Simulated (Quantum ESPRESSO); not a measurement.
**Workfunction calculation of Co (part 1 of 3)**

The run: workfunction calculation of Co (slab, 6 atoms in the cell). Method and program: Kohn-Sham DFT of a periodic cell, PW91, JTH 2.0 PBE, spin-polarised (Quantum ESPRESSO 7.5).

The structure derives from a Materials Project entry.

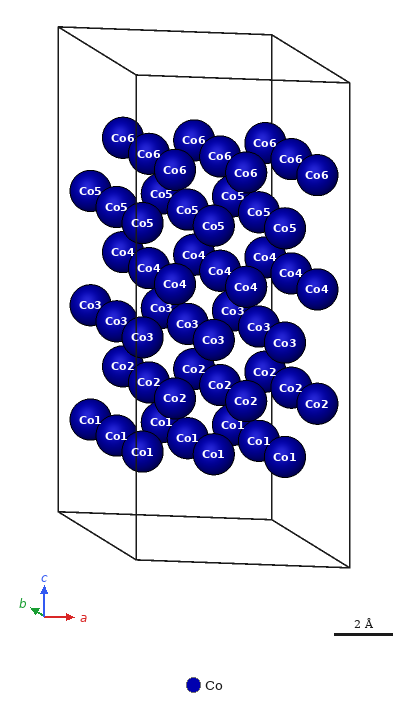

*The input geometry (spheres-only view of the 3 × 3 repeat of the cell, with the vacuum cut short, seen slightly off an axis; atoms are numbered from 1 in the order of the input). An atom can appear more than once, as a periodic image.*

Input
```
&CONTROL
  calculation = 'scf'
  prefix = 'pwscf'
  outdir = './tmp'
  pseudo_dir = './pseudo'
  tprnfor = .true.
  disk_io = 'low'
/
&SYSTEM
  ibrav = 0
  celldm(1) = 8
  nat = 6
  ntyp = 1
  ecutwfc = 45
  ecutrho = 270
  nbnd = 69
  input_dft = 'XC-000I-000I-109L-134L-000I-000I'
  occupations = 'smearing'
  smearing = 'mv'
  degauss = 0.00734986
  nspin = 2
  starting_magnetization(1) = 0.1176
/
&ELECTRONS
  conv_thr = 6d-09
  electron_maxstep = 150
  mixing_beta = 0.3
  mixing_mode = 'local-TF'
  tqr = .true.
/
ATOMIC_SPECIES
Co    58.9332 Co.GGA_PBE-JTH.UPF
CELL_PARAMETERS alat
  0.5875547979387   0.0000000000000   0.0000000000000
 -0.2937773989677   0.5088373811294   0.0000000000000
  0.0000000000000   0.0000000000000   5.9616985184932
ATOMIC_POSITIONS crystal
Co     0.3333333300    0.6666666600    0.2971666944
Co     0.6666666700    0.3333333400    0.3808401562
Co     0.3333333300    0.6666666600    0.4581632691
Co     0.6666666700    0.3333333400    0.5418367309
Co     0.3333333300    0.6666666600    0.6191598438
Co     0.6666666700    0.3333333400    0.7028333056
K_POINTS automatic
12 12 1 0 0 0
```

File pp_density.in
```
&INPUTPP
  prefix = 'pwscf'
  outdir = './tmp'
  filplot = 'density.dat'
  plot_num = 0
/
&PLOT
  nfile = 1
  filepp(1) = 'density.dat'
  iflag = 3
  output_format = 6
  fileout = 'density.cube'
/
```

File pp_potential.in
```
&INPUTPP
  prefix = 'pwscf'
  outdir = './tmp'
  filplot = 'potential.dat'
  plot_num = 11
/
&PLOT
  nfile = 1
  filepp(1) = 'potential.dat'
  iflag = 3
  output_format = 6
  fileout = 'potential.cube'
/
```

File pp_spin.in
```
&INPUTPP
  prefix = 'pwscf'
  outdir = './tmp'
  filplot = 'spin.dat'
  plot_num = 6
/
&PLOT
  nfile = 1
  filepp(1) = 'spin.dat'
  iflag = 3
  output_format = 6
  fileout = 'spin.cube'
/
```

Hardware: 2 threads of Arm Neoverse V1, 24 GiB of memory available, shared host.

Launch command:
```bash
OMP_NUM_THREADS=1 mpirun -n 2 pw.x -nk 2 -in pw.in > pw.out
OMP_NUM_THREADS=1 mpirun -n 1 pp.x -in pp_density.in > pp_density.out
OMP_NUM_THREADS=1 mpirun -n 1 pp.x -in pp_potential.in > pp_potential.out
OMP_NUM_THREADS=1 mpirun -n 1 pp.x -in pp_spin.in > pp_spin.out
```

What the program printed
```
This program is part of the open-source Quantum ESPRESSO suite
     for quantum simulation of materials; please cite
         "P. Giannozzi et al., J. Phys.:Condens. Matter 21 395502 (2009);
         "P. Giannozzi et al., J. Phys.:Condens. Matter 29 465901 (2017);
         "P. Giannozzi et al., J. Chem. Phys. 152 154105 (2020);
          URL
     in publications or presentations arising from this work. More details at

     file Co.GGA_PBE-JTH.UPF: wavefunction(s)  3P 0P 3D 0D renormalized

     IMPORTANT: XC functional enforced from input :
     Exchange-correlation= XC-000I-000I-109L-134L-000I-000I
                           (   0   0 109 134   0   0   0)
     Any further DFT definition will be discarded
     Please, verify this is what you really want

     Message from routine setup:
     using ibrav=0 with symmetry is DISCOURAGED, use correct ibrav instead

     K-points division:     npool     =       2
     Subspace diagonalization in iterative solution of the eigenvalue problem:
     a serial algorithm will be used

     G-vector sticks info
     --------------------
     sticks:   dense  smooth     PW     G-vecs:    dense   smooth      PW
     Sum         421     271     85                68553    37025    6763

     Using Slab Decomposition

     bravais-lattice index     =            0
     lattice parameter (alat)  =       8.0000  a.u.
     unit-cell volume          =     912.5725 (a.u.)^3
     number of atoms/cell      =            6
     number of atomic types    =            1
     number of electrons       =       102.00
     number of Kohn-Sham states=           69
     kinetic-energy cutoff     =      45.0000  Ry
     charge density cutoff     =     270.0000  Ry
     scf convergence threshold =      6.0E-09
     mixing beta               =       0.3000
     number of iterations used =            8  local-TF  mixing
     Exchange-correlation= XC-000I-000I-109L-134L-000I-000I
                           (   0   0 109 134   0   0   0)

     celldm(1)=   8.000000  celldm(2)=   0.000000  celldm(3)=   0.000000
     celldm(4)=   0.000000  celldm(5)=   0.000000  celldm(6)=   0.000000

     crystal axes: (cart. coord. in units of alat)
               a(1) = (   0.587555   0.000000   0.000000 )
               a(2) = (  -0.293777   0.508837   0.000000 )
               a(3) = (   0.000000   0.000000   5.961699 )

     reciprocal axes: (cart. coord. in units 2 pi/alat)
               b(1) = (  1.701969  0.982632 -0.000000 )
               b(2) = (  0.000000  1.965264  0.000000 )
               b(3) = (  0.000000 -0.000000  0.167737 )

     PseudoPot. # 1 for Co read from file:
     Co.GGA_PBE-JTH.UPF
     Pseudo is Projector augmented-wave + core cor, Zval = 17.0
     Generated using ATOMPAW code
     Shape of augmentation charge: SINC**2
     Using radial grid of 1041 points,  6 beta functions with:
                l(1) =   0
                l(2) =   0
                l(3) =   1
                l(4) =   1
                l(5) =   2
                l(6) =   2
     Q(r) pseudized with 0 coefficients

     atomic species   valence    mass     pseudopotential
     Co               17.00    58.93320     Co( 1.00)

     Starting magnetic structure
     atomic species   magnetization
     Co              0.118

     12 Sym. Ops., with inversion, found

   Cartesian axes

     site n.     atom                  positions (alat units)
         1        Co     tau(   1) = (   0.0000000   0.3392249   1.7716182  )
         2        Co     tau(   2) = (   0.2937774   0.1696125   2.2704542  )
         3        Co     tau(   3) = (   0.0000000   0.3392249   2.7314313  )
         4        Co     tau(   4) = (   0.2937774   0.1696125   3.2302672  )
         5        Co     tau(   5) = (   0.0000000   0.3392249   3.6912443  )
         6        Co     tau(   6) = (   0.2937774   0.1696125   4.1900803  )

     number of k points=    19  Marzari-Vanderbilt smearing, width (Ry)=  0.0073
                       cart. coord. in units 2pi/alat
        k(    1) = (   0.0000000   0.0000000   0.0000000), wk =   0.0069444
        k(    2) = (   0.0000000   0.1637720   0.0000000), wk =   0.0416667
        k(    3) = (   0.0000000   0.3275441   0.0000000), wk =   0.0416667
        k(    4) = (   0.0000000   0.4913161   0.0000000), wk =   0.0416667
        k(    5) = (   0.0000000   0.6550881   0.0000000), wk =   0.0416667
        k(    6) = (   0.0000000   0.8188602   0.0000000), wk =   0.0416667
        k(    7) = (   0.0000000  -0.9826322   0.0000000), wk =   0.0208333
        k(    8) = (   0.1418307   0.2456581   0.0000000), wk =   0.0416667
        k(    9) = (   0.1418307   0.4094301   0.0000000), wk =   0.0833333
        k(   10) = (   0.1418307   0.5732021   0.0000000), wk =   0.0833333
        k(   11) = (   0.1418307   0.7369742   0.0000000), wk =   0.0833333
        k(   12) = (   0.1418307   0.9007462   0.0000000), wk =   0.0833333
        k(   13) = (   0.2836615   0.4913161   0.0000000), wk =   0.0416667
        k(   14) = (   0.2836615   0.6550881   0.0000000), wk =   0.0833333
        k(   15) = (   0.2836615   0.8188602   0.0000000), wk =   0.0833333
        k(   16) = (   0.2836615   0.9826322   0.0000000), wk =   0.0416667
        k(   17) = (   0.4254922   0.7369742   0.0000000), wk =   0.0416667
        k(   18) = (   0.4254922   0.9007462   0.0000000), wk =   0.0833333
        k(   19) = (   0.5673230   0.9826322   0.0000000), wk =   0.0138889

     Dense  grid:    68553 G-vectors     FFT dimensions: (  25,  25, 250)

     Smooth grid:    37025 G-vectors     FFT dimensions: (  24,  24, 216)
     Real space treatment of Q(r)

     WARNING: libxc functional with ID  109 depends
      on external parameters: check the user_guide of
      QE if you need to modify them or to check their
      default values.

     Initializing real-space augmentation for DENSE grid
     Message from routine real_space_q:
     integrated real space q too different from target q
     Largest difference:   0.000059 for atom type # 1
     Generating pointlists ...
     new r_m :   0.2361 (alat units)  1.8887 (a.u.) for type    1

     Initial potential from superposition of free atoms

     starting charge     101.9968, renormalised to     102.0000

     negative rho (up, down):  9.272E-04 7.321E-04
     Starting wfcs are  108 randomized atomic wfcs
     Checking if some PAW data can be deallocated...

     Self-consistent Calculation

     iteration #  1     ecut=    45.00 Ry     beta= 0.30
     Davidson diagonalization with overlap
     ethr =  1.00E-02,  avg # of iterations =  8.2

     negative rho (up, down):  9.449E-04 7.261E-04

     total energy              =   -2264.41951962 Ry
     estimated scf accuracy    <       3.83692898 Ry

     total magnetization       =    10.50 Bohr mag/cell
     absolute magnetization    =    10.73 Bohr mag/cell

     iteration #  2     ecut=    45.00 Ry     beta= 0.30
     Davidson diagonalization with overlap
     ethr =  3.76E-03,  avg # of iterations =  1.1

     negative rho (up, down):  7.221E-04 5.069E-04

     total energy              =   -2264.56291894 Ry
     estimated scf accuracy    <       1.22268191 Ry

     total magnetization       =    10.05 Bohr mag/cell
     absolute magnetization    =    10.40 Bohr mag/cell

     iteration #  3     ecut=    45.00 Ry     beta= 0.30
     Davidson diagonalization with overlap
     ethr =  1.20E-03,  avg # of iterations =  1.1

     negative rho (up, down):  4.370E-04 2.576E-04

     total energy              =   -2264.60908822 Ry
     estimated scf accuracy    <       1.96641235 Ry

     total magnetization       =    10.31 Bohr mag/cell
     absolute magnetization    =    10.76 Bohr mag/cell

     iteration #  4     ecut=    45.00 Ry     beta= 0.30
     Davidson diagonalization with overlap
     ethr =  1.20E-03,  avg # of iterations =  1.0

     negative rho (up, down):  2.706E-04 1.381E-04

     total energy              =   -2264.61394010 Ry
     estimated scf accuracy    <       0.72468076 Ry

     total magnetization       =    10.12 Bohr mag/cell
     absolute magnetization    =    10.71 Bohr mag/cell

     iteration #  5     ecut=    45.00 Ry     beta= 0.30
     Davidson diagonalization with overlap
     ethr =  7.10E-04,  avg # of iterations =  1.3

     negative rho (up, down):  1.026E-04 3.652E-05

     total energy              =   -2264.59738350 Ry
     estimated scf accuracy    <       0.50891722 Ry

     total magnetization       =    10.09 Bohr mag/cell
     absolute magnetization    =    10.78 Bohr mag/cell

     iteration #  6     ecut=    45.00 Ry     beta= 0.30
     Davidson diagonalization with overlap
     ethr =  4.99E-04,  avg # of iterations =  1.6

     negative rho (up, down):  7.479E-05 2.432E-05

     total energy              =   -2264.60637580 Ry
     estimated scf accuracy    <       0.02321574 Ry

     total magnetization       =     9.95 Bohr mag/cell
     absolute magnetization    =    10.82 Bohr mag/cell

     iteration #  7     ecut=    45.00 Ry     beta= 0.30
     Davidson diagonalization with overlap
     ethr =  2.28E-05,  avg # of iterations =  6.8

     negative rho (up, down):  4.642E-05 1.393E-05

     total energy              =   -2264.60702250 Ry
     estimated scf accuracy    <       0.00619600 Ry

     total magnetization       =     9.92 Bohr mag/cell
     absolute magnetization    =    10.82 Bohr mag/cell

     iteration #  8     ecut=    45.00 Ry     beta= 0.30
     Davidson diagonalization with overlap
     ethr =  6.07E-06,  avg # of iterations =  4.4

     negative rho (up, down):  3.853E-05 1.227E-05

     total energy              =   -2264.60705295 Ry
     estimated scf accuracy    <       0.00675242 Ry

     total magnetization       =     9.99 Bohr mag/cell
     absolute magnetization    =    10.90 Bohr mag/cell

     iteration #  9     ecut=    45.00 Ry     beta= 0.30
     Davidson diagonalization with overlap
     ethr =  6.07E-06,  avg # of iterations =  4.6

     negative rho (up, down):  4.552E-05 1.060E-05

     total energy              =   -2264.60706534 Ry
     estimated scf accuracy    <       0.00555304 Ry

     total magnetization       =     9.99 Bohr mag/cell
     absolute magnetization    =    10.94 Bohr mag/cell

     iteration # 10     ecut=    45.00 Ry     beta= 0.30
     Davidson diagonalization with overlap
     ethr =  5.44E-06,  avg # of iterations =  2.6

     negative rho (up, down):  2.036E-04 4.959E-05

     total energy              =   -2264.60706554 Ry
     estimated scf accuracy    <       0.00301196 Ry

     total magnetization       =     9.98 Bohr mag/cell
     absolute magnetization    =    10.95 Bohr mag/cell

     iteration # 11     ecut=    45.00 Ry     beta= 0.30
     Davidson diagonalization with overlap
     ethr =  2.95E-06,  avg # of iterations =  5.5

     negative rho (up, down):  5.985E-04 2.633E-04

     total energy              =   -2264.60705094 Ry
     estimated scf accuracy    <       0.00145211 Ry

     total magnetization       =    10.01 Bohr mag/cell
     absolute magnetization    =    10.96 Bohr mag/cell

     iteration # 12     ecut=    45.00 Ry     beta= 0.30
     Davidson diagonalization with overlap
     ethr =  1.42E-06,  avg # of iterations =  2.8

     negative rho (up, down):  1.062E-03 6.229E-04

     total energy              =   -2264.60722001 Ry
     estimated scf accuracy    <       0.00044945 Ry

     total magnetization       =     9.99 Bohr mag/cell
     absolute magnetization    =    10.95 Bohr mag/cell

     iteration # 13     ecut=    45.00 Ry     beta= 0.30
     Davidson diagonalization with overlap
     ethr =  4.41E-07,  avg # of iterations =  1.9

     negative rho (up, down):  1.018E-03 6.049E-04

     total energy              =   -2264.60732068 Ry
     estimated scf accuracy    <       0.00095911 Ry

     total magnetization       =    10.00 Bohr mag/cell
     absolute magnetization    =    10.95 Bohr mag/cell

     iteration # 14     ecut=    45.00 Ry     beta= 0.30
     Davidson diagonalization with overlap
     ethr =  4.41E-07,  avg # of iterations =  2.5

     negative rho (up, down):  1.206E-03 7.939E-04

     total energy              =   -2264.60736550 Ry
     estimated scf accuracy    <       0.00006227 Ry

     total magnetization       =     9.99 Bohr mag/cell
     absolute magnetization    =    10.94 Bohr mag/cell

     iteration # 15     ecut=    45.00 Ry     beta= 0.30
     Davidson diagonalization with overlap
     ethr =  6.10E-08,  avg # of iterations =  2.3

     negative rho (up, down):  1.283E-03 8.634E-04

     total energy              =   -2264.60738245 Ry
     estimated scf accuracy    <       0.00001421 Ry

     total magnetization       =     9.99 Bohr mag/cell
     absolute magnetization    =    10.94 Bohr mag/cell

     iteration # 16     ecut=    45.00 Ry     beta= 0.30
     Davidson diagonalization with overlap
     ethr =  1.39E-08,  avg # of iterations =  1.7

     negative rho (up, down):  1.290E-03 8.740E-04

     total energy              =   -2264.60738898 Ry
     estimated scf accuracy    <       0.00000171 Ry

     total magnetization       =     9.99 Bohr mag/cell
     absolute magnetization    =    10.94 Bohr mag/cell

     iteration # 17     ecut=    45.00 Ry     beta= 0.30
     Davidson diagonalization with overlap
     ethr =  1.68E-09,  avg # of iterations =  2.0

     negative rho (up, down):  1.284E-03 8.813E-04

     total energy              =   -2264.60739001 Ry
     estimated scf accuracy    <       0.00000062 Ry

     total magnetization       =     9.99 Bohr mag/cell
     absolute magnetization    =    10.94 Bohr mag/cell

     iteration # 18     ecut=    45.00 Ry     beta= 0.30
     Davidson diagonalization with overlap
     ethr =  6.12E-10,  avg # of iterations =  2.1

     negative rho (up, down):  1.287E-03 8.848E-04

     total energy              =   -2264.60738957 Ry
     estimated scf accuracy    <       0.00000086 Ry

     total magnetization       =     9.99 Bohr mag/cell
     absolute magnetization    =    10.94 Bohr mag/cell

     iteration # 19     ecut=    45.00 Ry     beta= 0.30
     Davidson diagonalization with overlap
     ethr =  6.12E-10,  avg # of iterations =  1.0

     negative rho (up, down):  1.287E-03 8.851E-04

     total energy              =   -2264.60738963 Ry
     estimated scf accuracy    <       0.00000006 Ry

     total magnetization       =     9.99 Bohr mag/cell
     absolute magnetization    =    10.94 Bohr mag/cell

     iteration # 20     ecut=    45.00 Ry     beta= 0.30
     Davidson diagonalization with overlap
     ethr =  5.66E-11,  avg # of iterations =  2.0

     negative rho (up, down):  1.287E-03 8.857E-04

     total energy              =   -2264.60738958 Ry
     estimated scf accuracy    <       0.00000002 Ry

     total magnetization       =     9.99 Bohr mag/cell
     absolute magnetization    =    10.94 Bohr mag/cell

     iteration # 21     ecut=    45.00 Ry     beta= 0.30
     Davidson diagonalization with overlap
     ethr =  1.60E-11,  avg # of iterations =  1.9

     negative rho (up, down):  1.287E-03 8.862E-04

     total energy              =   -2264.60738957 Ry
     estimated scf accuracy    <       0.00000001 Ry

     total magnetization       =     9.99 Bohr mag/cell
     absolute magnetization    =    10.94 Bohr mag/cell

     iteration # 22     ecut=    45.00 Ry     beta= 0.30
     Davidson diagonalization with overlap
     ethr =  1.27E-11,  avg # of iterations =  1.1

     negative rho (up, down):  1.287E-03 8.866E-04

     total energy              =   -2264.60738957 Ry
     estimated scf accuracy    <          9.6E-09 Ry

     total magnetization       =     9.99 Bohr mag/cell
     absolute magnetization    =    10.94 Bohr mag/cell

     iteration # 23     ecut=    45.00 Ry     beta= 0.30
     Davidson diagonalization with overlap
     ethr =  9.38E-12,  avg # of iterations =  1.1
```

Timing: the Quantum ESPRESSO run behind this took 6.4 min of wall time on 2 MPI ranks of Arm Neoverse V1. The machine was shared, so the time is rough.
